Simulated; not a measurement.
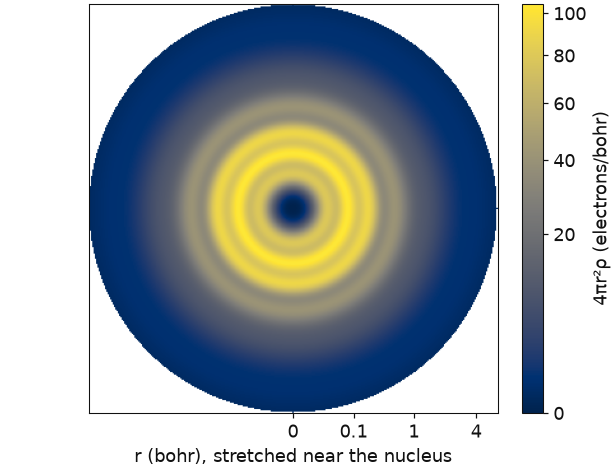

Figure 1. The radial density 4πr²ρ as a disc about the nucleus, with the radius drawn as r to the power 0.3. There are 4 maxima, at r = 0.0164, 0.0728, 0.204 and 0.564 bohr, parted by minima at 0.0317, 0.135 and 0.410 bohr, inside which lie 2.0, 11.2 and 29.0 electrons. The configuration has 6 principal shells, so not every shell has a maximum of its own.

## Run report: Nd⁺, atomic calculation

Nd⁺ (Z = 60, 59 electrons) in the configuration [Xe] 4f3 6s1 6p1 (high spin). Computed at this level: scalar-relativistic Kohn-Sham, PBE, spin-polarised, spherical densities, finite nucleus (the in-house radial solver).

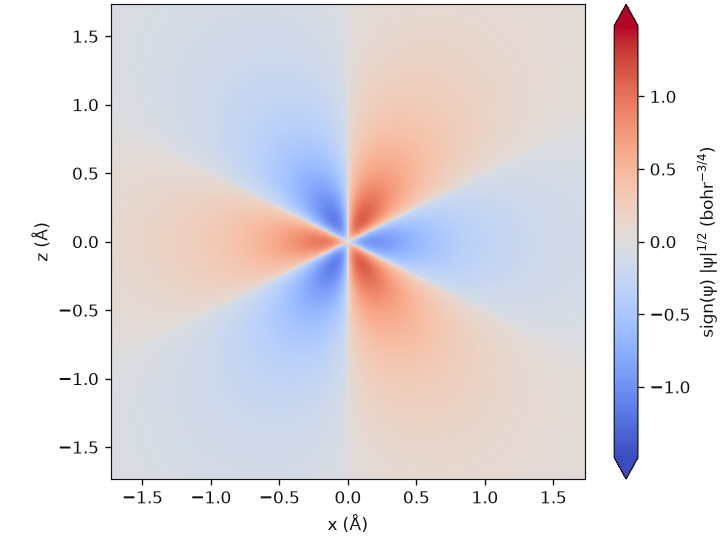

Figure 2. One occupied orbital of up spin is shown. In the xz plane through the nucleus, the colour gives the signed square root of ψ. (1 bohr = 0.529 Å.) The radial function comes from the spherical calculation and is multiplied by a real spherical harmonic; the overall sign is chosen so that the largest lobe of P(r) is positive; at the scalar-relativistic level it is the large component. It is 4f(xz²) of up spin. It has the nodal plane yz and two cones about z and no radial node. The maximum of P² lies at 0.651 bohr, ⟨r⟩ = 0.977 bohr, 90 % of the charge lies within 1.66 bohr, and the eigenvalue is −17.2 eV, with 3 electrons in the shell for this spin.

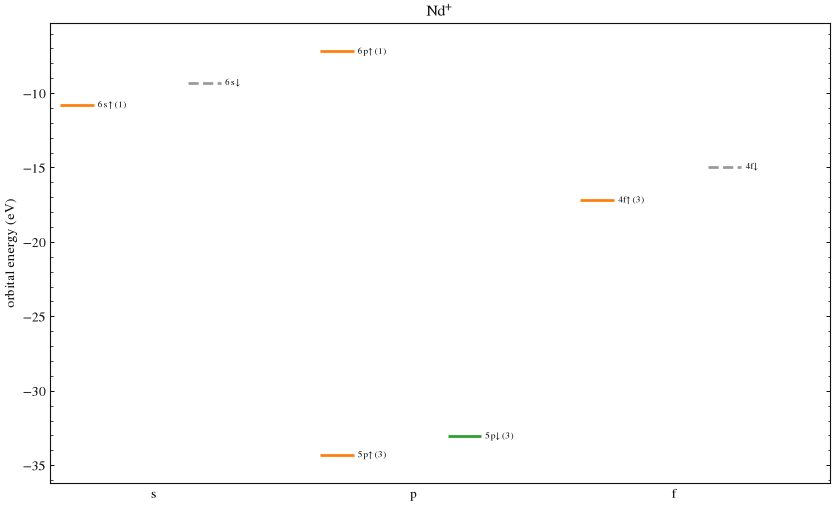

Figure 3. The outer levels are drawn by angular momentum (occupations in brackets, up spins at the left of each column and down spins at the right, empty levels dashed). The highest occupied level is 6p up at −7.21 eV. From the top down the occupied levels run 6p up (−7.21 eV), 6s up (−10.8 eV), 4f up (−17.2 eV), 5p down (−33.0 eV), 5p up (−34.3 eV). The lowest empty level drawn is 4f down at −14.9 eV. The largest exchange splitting (down less up) among the shells drawn in both spins is that of 4f, 2.25 eV. The order isn't aufbau: the empty 4f down and 6s down levels lie under the highest occupied one.

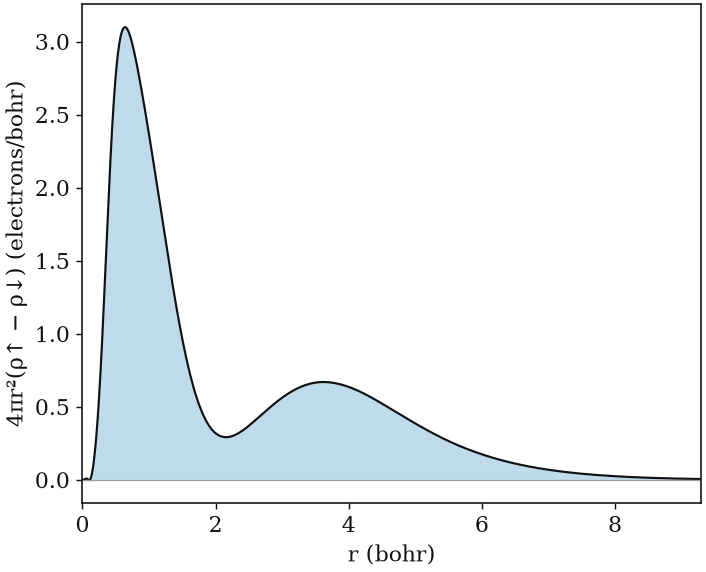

Figure 4. The radial spin density. The curve integrates to 5 unpaired electrons, held by 4f (+3), 6s (+1) and 6p (+1). Its largest value, 3.10 electrons/bohr, lies near r = 0.64 bohr. Regions of the opposite sign are negligible.

These pictures come from the run below.

The input:
```
Z 60
configuration [Xe] 4f3 6s1 6p1
relativity scalar-relativistic
functional pbe,pbe
spin polarised
nucleus finite rms 4.9123 fm
c 137.035999084
```

Energies in input and log are in hartree, lengths in bohr (the nuclear radius in fm).

Output:
```
1s      1   1.0000       -1595.39775608
2s      1   1.0000        -258.54085853
2p      1   3.0000        -231.19191122
3s      1   1.0000         -56.59121766
3p      1   3.0000         -47.96472009
3d      1   5.0000         -35.98895340
4s      1   1.0000         -11.76502950
4p      1   3.0000          -8.93435046
4d      1   5.0000          -4.90754563
4f      1   3.0000          -0.63164971
5s      1   1.0000          -1.97255755
5p      1   3.0000          -1.26081655
6s      1   1.0000          -0.39670499
6p      1   1.0000          -0.26482687
1s      2   1.0000       -1595.39703660
2s      2   1.0000        -258.54011980
2p      2   3.0000        -231.19120700
3s      2   1.0000         -56.55765850
3p      2   3.0000         -47.93129175
3d      2   5.0000         -35.96299324
4s      2   1.0000         -11.67528820
4p      2   3.0000          -8.84410441
4d      2   5.0000          -4.81672208
4f      2   0.0000          -0.54888638
5s      2   1.0000          -1.91529015
5p      2   3.0000          -1.21446921
6s      2   0.0000          -0.34178583
6p      2   0.0000          -0.19945012
Etot -9623.117953762914
Ekin 10241.116325570285
Encl -23338.775041733476
Eh 3696.144759517002
Exc -221.603997116726
err 1.1980896834309e-08
it 15
```

Orbitals:

| orbital | occupation | energy (eV) | ⟨r⟩ (bohr) | outer maximum (bohr) |
| --- | --- | --- | --- | --- |
| 1s up | 1 | −43413.0 | 0.02363 | 0.0151 |
| 1s down | 1 | −43413.0 | 0.02363 | 0.0151 |
| 2s up | 1 | −7035.3 | 0.1010 | 0.0855 |
| 2s down | 1 | −7035.2 | 0.1010 | 0.0855 |
| 2p up | 3 | −6291.1 | 0.08880 | 0.0689 |
| 2p down | 3 | −6291.0 | 0.08880 | 0.0689 |
| 3s up | 1 | −1539.9 | 0.2664 | 0.244 |
| 3s down | 1 | −1539.0 | 0.2663 | 0.244 |
| 3p up | 3 | −1305.2 | 0.2646 | 0.239 |
| 3p down | 3 | −1304.3 | 0.2644 | 0.239 |
| 3d up | 5 | −979.309 | 0.2418 | 0.196 |
| 3d down | 5 | −978.603 | 0.2417 | 0.196 |
| 4s up | 1 | −320.143 | 0.6065 | 0.565 |
| 4s down | 1 | −317.701 | 0.6063 | 0.565 |
| 4p up | 3 | −243.116 | 0.6418 | 0.589 |
| 4p down | 3 | −240.660 | 0.6415 | 0.589 |
| 4d up | 5 | −133.541 | 0.7034 | 0.617 |
| 4d down | 5 | −131.070 | 0.7034 | 0.617 |
| 5s up | 1 | −53.676 | 1.436 | 1.30 |
| 5s down | 1 | −52.118 | 1.447 | 1.31 |
| 5p up | 3 | −34.309 | 1.657 | 1.46 |
| 5p down | 3 | −33.047 | 1.668 | 1.47 |
| 4f up | 3 | −17.188 | 0.9770 | 0.651 |
| 4f down | 0 | −14.936 | 0.9966 | 0.651 |
| 6s up | 1 | −10.795 | 3.687 | 3.36 |
| 6s down | 0 | −9.300 | 3.583 | 3.29 |
| 6p up | 1 | −7.206 | 4.465 | 4.02 |

Slater integrals of the outer shells (hartree):

```
 integral   value
F0(6p,6p)  0.2017
F2(6p,6p)  0.1118
F0(6p,6s)  0.2189
G1(6p,6s)  0.1397
F0(6p,4f)  0.2628
F2(6p,4f)  0.0361
G2(6p,4f)  0.0095
G4(6p,4f)  0.0086
F0(6p,5p)  0.2528
F2(6p,5p)  0.0612
G0(6p,5p)  0.0116
G2(6p,5p)  0.0156
F0(6s,6s)  0.2441
F0(6s,4f)  0.3143
G3(6s,4f)  0.0133
F0(6s,5p)  0.2997
G1(6s,5p)  0.0239
F0(4f,4f)  0.9534
F2(4f,4f)  0.4464
F4(4f,4f)  0.2787
```

Summary:

- outcome: converged
- total energy: −9623.1180 hartree
- kinetic energy: 10241.1163 hartree
- electron–nucleus energy: −23338.7750 hartree
- Hartree energy: 3696.1448 hartree
- exchange–correlation energy: −221.603997 hartree
- radius at density 0.001 e/bohr³: 5.19 bohr
- SCF iterations: 15
- hardware: 1 CPU thread, shared host

Cost: the run behind this took 0.41 s on one thread (processor not recorded).
